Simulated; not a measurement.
# The interstitial Mg_i (void) in ZnS (F-43m) at charge 0, part 2 of 2

How does the lattice of ZnS (F-43m) respond to Mg_i (void) at charge 0, and which states lie at the filling edge? The model is a cell of 54 host atoms with 1 Mg put in.

Plane-wave PAW DFT, r2SCAN; relaxation and single points of a defect supercell.

So far: Set-up; Geometry, r2SCAN.

## (3) Single point on the relaxed structure

Level of this step: plane-wave PAW DFT, r2SCAN; single point of a neutral defect supercell on the structure relaxed with r2SCAN; PAW set soft_1.

Defect states can disperse in a cell of this size, so the energy is taken again at a 2×2×2 shifted mesh, on the relaxed structure. This run also reports how far each state near the gap is spread.

The sampling is now a 2×2×2 shifted mesh.

File q0.point/input.yaml:

```yaml
crystal:
  checkpoint: "../q0.relax.run"
  host: checkpoint
basis:
  ecutwfc: 500
  xc_grid: 2
hamiltonian:
  xc: r2scan
  pseudopotentials: { kind: paw, paw: { folder: soft_1 } }
kpoints:
  mp_grid: { grid: [2, 2, 2], shift: [0.5, 0.5, 0.5] }
scf:
  occupations: { method: fermi_dirac, width: 0.01 }
  max_iter: 60
output:
  forces: true
  eigenvalues: true
  charged_corrections:
    epsilon: 6.09
    static_epsilon: 9.21
    defect_position: [0.083333, 0.75, 0.75]
  eigenstates: { localisation: true }
  populations: true
  band_densities: [{ bands: [v1, v1] }, { bands: [c1, c1] }]
  write_density: true
  write_potential: true
  volumetric_format: npy
checkpoint:
  read: "../q0.relax.run"
  write: "../q0.point.run"
  compress: false
  write_wavefunctions: false
  write_every: 100000
```

Run with:

```
$ dft run input.yaml --threads 4 --pin off --max-ram 15073MiB --backend cpu --events-out ev --progress --plain --runs-dir out
```

Numbers of over 12 decimals in the logs are rounded to 6 here.

Output:

```text
[...]
crystal.checkpoint: the structure is that of <dir>, a `relax` run, at its step 6: its result, under r2scan at a charge of 0 e; 55 atoms read, 0 with a starting moment; crystal.structure_sha256 for this input is
[...]
Crystal: 55 atoms, lattice volume = 1057.178 Å³
Basis set: ecut = 500 eV, 26813 PW (Γ), exchange–correlation on 180×180×180 points (8 copies of the dense FFT grid, shifted against one another)
Bands: 303, of which v1, the nominal top of the filled ones, is band 248 counted from 1 (247 counted from 0)
Symmetry: 1 space group operations
[...]
k-points: 4 of 8 (time reversal used)
[...]
Stability of the state it starts from, as read at its close in the unpolarized treatment: not read negative (Ritz values of 1 − χ₀K, real part plus size of imaginary part, from 1.0 to 1.8, by its mixing steps under no symmetry)
[...]
SCF iter  17: F=-116224.895700 eV  HF=-116224.895701 eV  |F-HF|=8.11e-8  |Δ(HF+E_count)|=   5.49e-9  Δρ=1.89e-6  dr2=1.00e-7  dr2_τ=3.88e-10  ethr=2.02e-11  ⟨swp⟩=24.2  Hψ=13015  notcnv=0
SCF 1 converged in 17 iterations: F = -116224.895700 eV  dr2 = 1.00e-7
[...]
SCF converged after 17 iterations
Free energy (F): -116224.895700 eV
[...]
Internal energy: -116224.885319 eV  (E = F + TS)
E sigma→0 (E₀):  -116224.890510 eV
Entropy (-TS):   -0.010381 eV (-0.189 meV/atom)
Fermi energy:    9.456250 eV
[...]
--- Forces (eV/Å), atoms counted from 1 ---
  atom   1  Zn     0.01608868    -0.01225854    -0.01203266
  atom   2  S     -0.03332139    -0.06205969    -0.06377521
  [... 2 atoms left out ...]
  atom   5  Zn     0.02973189     0.08324163     0.03259619
  [... 4 atoms left out ...]
  atom  10  S     -0.21849056    -0.07392133    -0.07525293
  [... 1 atom left out ...]
  atom  12  S     -0.04843137     0.08643305    -0.05007875
  atom  13  Zn     0.03143139     0.03092961     0.08230296
  [... 2 atoms left out ...]
  atom  16  S     -0.04860065    -0.04875448     0.08488735
  atom  17  Zn     0.12848591     0.12962508     0.13029929
  [... 17 atoms left out ...]
  atom  35  Zn     0.08265744     0.02826590     0.03330623
  [... 12 atoms left out ...]
  atom  48  S     -0.07364235    -0.07380339    -0.21896085
  [... 5 atoms left out ...]
  atom  54  S      0.08541407    -0.04824156    -0.04950206
  atom  55  Mg     0.01452071     0.01207851     0.00903664
  max |Σ_I F_I| component: 7.96e-4 eV/Å
--- Band table (eV) ---
[...]
[... further k-points left out ...]
--- Löwdin populations: 55 sites ---
  site symbol       q [e]
     0     Zn     10.6957
     1      S      7.1290
  [... 2 atoms left out ...]
     4     Zn     10.7562
  [... 4 atoms left out ...]
     9      S      7.1524
  [... 1 atom left out ...]
    11      S      7.1483
    12     Zn     10.7562
  [... 2 atoms left out ...]
    15      S      7.1487
    16     Zn     10.7313
  [... 17 atoms left out ...]
    34     Zn     10.7563
  [... 12 atoms left out ...]
    47      S      7.1521
  [... 5 atoms left out ...]
    53      S      7.1483
    54     Mg      8.7180
  spilling = 0.011580 (of n_electrons = 496.000000)
--- Band densities, each state counted as filled ---
  window                                       electrons  max residual (eV)  cut levels
  bands: [v1, v1]                               2.000000             3.5e-9           0
  bands: [c1, c1]                               2.000000             2.0e-5           0
```

It took 4.4 min on 4 threads of Arm Neoverse V1, shared host; peak memory 7.1 GiB; 17 min of CPU time.

Under r2SCAN at a 2×2×2 shifted mesh the largest force component on this structure is 0.22 eV/Å, so it isn't at rest in these settings.

From eigenstates.tsv, first k-point; energies on the run's zero. The participation number counts the atoms that a state is spread over, of 55; bands count from 0.

```
spin  band  energy (eV)  occupation  participation  largest share on  share
both   243        5.255        2.00           41.8               S22   0.04
both   244        5.255        2.00           41.9               S26   0.04
both   245        5.676        2.00           39.6               S20   0.04
both   246        5.677        2.00           39.6               S20   0.04
both   247        8.759        2.00           50.5              Mg55   0.03
both   248        9.427        1.90           35.5              Zn35   0.06
both   249        9.621        0.00           33.4              Zn17   0.10
both   250        9.651        0.00           35.7              Mg55   0.09
both   251        9.818        0.00           28.4              Zn13   0.09
both   252        9.818        0.00           28.4               Zn5   0.09
both   253        9.859        0.00           45.7              Zn17   0.04
```

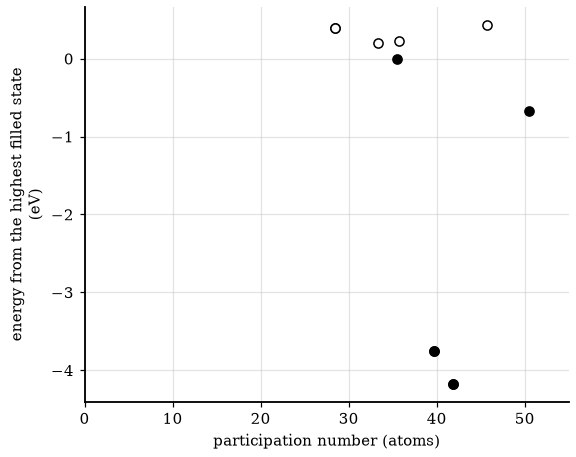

States next to the filling edge at the first k-point: energy against spread. Filled marks are occupied, open marks empty.

Valence electrons by atom (Löwdin), nearest atoms first, with the excess over far atoms of the same element, which can also hold differences between inequivalent host sites (the log counts sites from 0):

```
atom  distance from the centre (Å)  electrons  excess
Mg55                          0.01      8.718       -
Zn17                          2.60     10.731   0.047
Zn13                          2.61     10.756   0.072
Zn35                          2.61     10.756   0.072
 Zn5                          2.61     10.756   0.072
 S48                          2.65      7.152   0.025
 S10                          2.65      7.152   0.025
 S12                          2.65      7.148   0.021
```

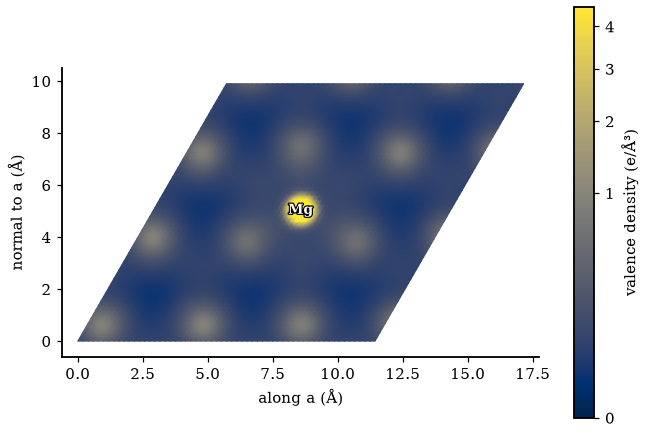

Valence density in the ac plane at fractional y = 0.750, through the centre, with atoms of Mg within 0.45 Å of it. It is the smooth field of the valence electrons, not physical close to the nuclei. The colour scale is stretched toward low values.

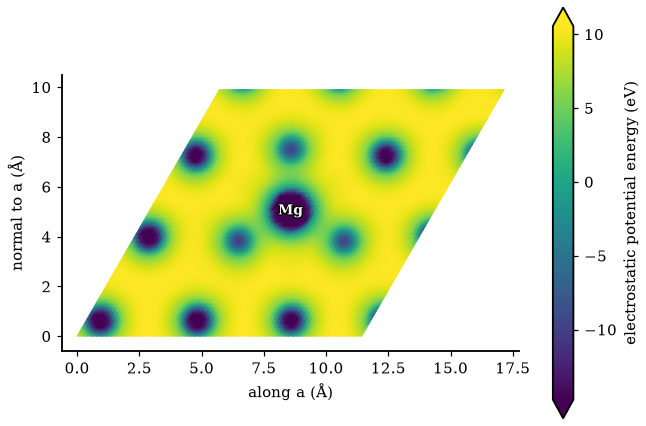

Electrostatic potential energy in the ac plane at fractional y = 0.750, through the centre, with atoms of Mg within 0.45 Å of it. With pseudopotentials it is smooth inside the atoms' cores, unlike the true potential.

From the caveats of place-levels on the r2SCAN run of this state at a 2×2×2 shifted mesh, each cut to its opening words:

- charge 0: a band-filling correction moves a carrier to the host's band edge, which changes its energy by -0.793 eV
- charge 0: its alignment with the host at atomic sites is doubtful: the mean over the far sites moves by -0.0887 eV from their farther parts to their nearer, more than [...]

## (4) What came out

```
charge                                                                 : 0
total moment                                                           : none, the run has no spin polarisation
energy gained in the first finished relaxation of this state as set up : 1.85 eV, from the start as set up
largest displacement from the places given at the start                : 0.28 Å
neighbours of Mg55                                                     : Zn 2.60, Zn 2.61, Zn 2.61, Zn 2.61, S 2.65, S 2.65, S 2.65, S 2.66, S 2.66, S 2.66 Å
states at the filling edge                                             : filled in part
```

**Reading.** At charge 0 the cell relaxes by 1.85 eV from its start (a figure that depends in part on that start) in its first finished relaxation; after the last one (r2SCAN) atoms stand up to 0.28 Å from the places given at the start. place-levels (r2SCAN) holds charge 0 at 0 μB (lowest) and 2 μB (0.21 eV over the lowest), and puts (+1/0) at 2.70 eV (with band filling) above the valence top, with a gap of 2.70 eV. The energy fell by 1.849 eV from the randomly displaced start; against the sites as typed, Zn35 ends farthest off, by 0.28 Å, once the mean shift is taken out. Under r2SCAN at a 2×2×2 shifted mesh, some levels at the filling edge are filled in part, under a smearing of 0.01 eV. Under r2SCAN at a 2×2×2 shifted mesh, the place-levels run that reads this state adds a band-filling term of -0.79 eV, which it does where it finds carriers beyond a band edge of the host. Keep in mind: r2SCAN makes the gap too small and tends to spread out bound carriers; force components of up to 0.22 eV/Å remain in a run at the final settings.

[Logs are printed without paths, hosts, clocks, repeated set-up lines and the standing remarks that a program may print on its own settings, such as how far it seeks lower states.]

[Hosts, paths, dates, database ids (printed as entryN), source tags and the programs' standing remarks are cut or masked in the printed files.]

[A defect's name tells the site on which it was built; relaxed atoms can leave that site.]

[For some hosts the program warned that the k-mesh of the response run may be too coarse for force constants and the static dielectric constant; such warnings are not shown here.]
